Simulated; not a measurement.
# Single-point calculation of ScO3 (charge +1)

System: ScO3, charge +1.
Method: RKS PBE0-D4/def2-TZVP.

The geometry comes from this level: r2SCAN-D4/def2-TZVP.

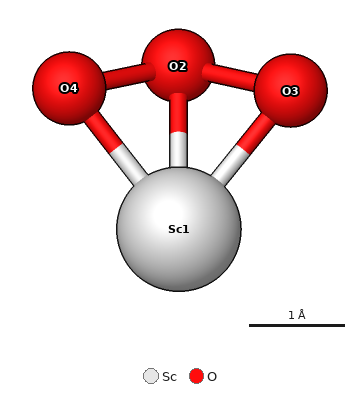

**Figure 1.** The structure as given in the input (ball-and-stick view, seen at a tilt; atoms are numbered from 1 in the order of the input). Sticks mark near contacts.

## Summary

```tsv
quantity	value
outcome	converged
total energy	−26821.7600 eV
mean-field energy	−26821.7097 eV
dispersion energy	−0.0503 eV
SCF solution under orbital rotations	stable
HOMO	−13.94 eV
LUMO	−8.25 eV
hardware	4 threads of Arm Neoverse V1, 23 GiB of memory available, shared host
wall time	1.4 s (CPU time 5 s)
peak memory	0.29 GiB
```

## The input
```yaml
crystal:
  periodic: [false, false, false]
  atoms:
    - {symbol: Sc, position_ang: [0.129231, -0.536354, 1.063733]}
    - {symbol: O, position_ang: [-0.548137, 0.119226, -0.654644]}
    - {symbol: O, position_ang: [0.635570, -0.738455, -0.733836]}
    - {symbol: O, position_ang: [-0.216662, 1.155582, 0.324747]}
basis:
  gaussian: {orbitals: def2-TZVP, initial_orbitals: start.molden}
total_charge: 1
hamiltonian: {xc: pbe0, dispersion: d4}
scf: {omitted_lower_state_checks: [starts]}
output: {orbitals: {seedname: orbitals}}
```

Command:
```bash
dft run in.yaml --threads 4 --pin off --events-out ev --progress --plain --max-ram 3916MiB
```

## Output
```
Functional definition: PBE0
  name "PBE0"
  cite "Adamo & Barone, J. Chem. Phys. 110, 6158 (1999) doi:10.1063/1.478522"
  cite "Perdew, Burke & Ernzerhof, Phys. Rev. Lett. 77, 3865 (1996) doi:10.1103/PhysRevLett.77.3865"
  parent pbe
  parameter a = 0.25
  parameter kappa = 0.804
  parameter beta = 0.06672455060314922
  exchange = (1 - a)*pbe_x(kappa = kappa, mu = beta*pi^2/3) + a*exact_x
  correlation = pbe_c(beta = beta)
these checks for a lower state are left out or cut short: starts
1006 factors; their error is unknown
mean field evaluation 1: about -26821.5262 eV, gradient 6.3e0 eV
mean field evaluation 2: about -26821.6048 eV, gradient 1.6e-1 eV
mean field evaluation 4: about -26821.7097 eV, gradient 8.5e-4 eV
mean field -26821.70969975 eV, -985.6796510581 hartree, gradient 1.2e-5 eV, S^2 0.000000; 0 other end points of the search recorded, 0 dependent functions left out
reference -26821.70973192 eV, -985.6796522402 hartree; 22, 22 occupied and 116, 116 virtual orbitals, 1006 factors
Total energy: -26821.76000730 eV, -985.6814998263 hartree
Checks for a lower state left out: starts
```

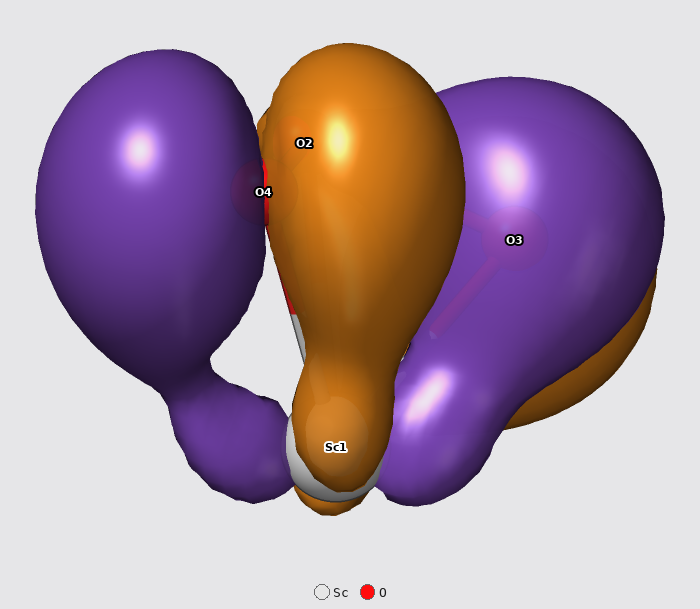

**Figure 2.** One frontier orbital at ±0.1 Å⁻³ᐟ² (orange and purple are the two phases), seen at an oblique angle. The HOMO−1, at −14.77 eV.

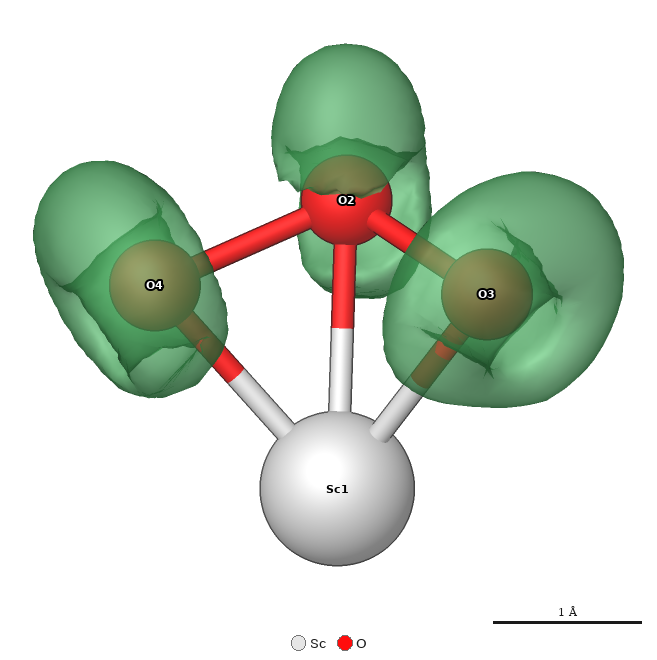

**Figure 3.** Isosurface of the electron localisation function at 0.8 (green), seen at a tilt. Only the valence region is drawn (cores and ρ < 0.01 e/Å³ removed). Sc–O (1.88 Å): the ELF peaks at about 0.85 in the valence shell of O, 0.6 Å from its nucleus, and drops to about 0.30 between the two atoms.

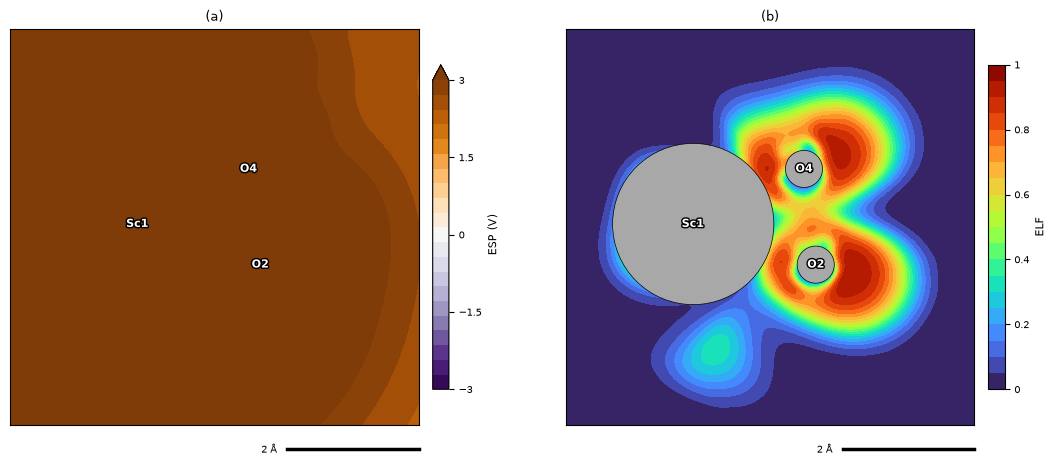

**Figure 4.** (a) electrostatic potential; (b) electron localisation function on the plane of atoms Sc1, O4 and O2. Grey discs, where drawn, cover atomic cores. Atoms in the plane: Sc and O. O–O (1.46 Å): the ELF peaks at about 0.75 between the atoms, which marks a covalent bond. Sc–O (1.88 Å): the ELF peaks at about 0.85 in the valence shell of O, 0.6 Å from its nucleus, and drops to about 0.30 between the two atoms. Sc–O (1.96 Å): the ELF peaks at about 0.85 in the valence shell of O, 0.5 Å from its nucleus, and drops to about 0.15 between the two atoms. The potential has no marked negative region in this plane.

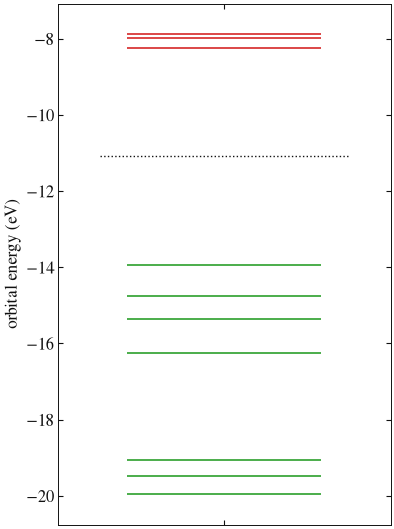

**Figure 5.** Orbital energies near the frontier; the dotted line parts filled from empty levels, and levels within 0.02 eV of each other stand side by side. Highest filled −13.94 eV, lowest empty −8.25 eV, 5.69 eV apart.
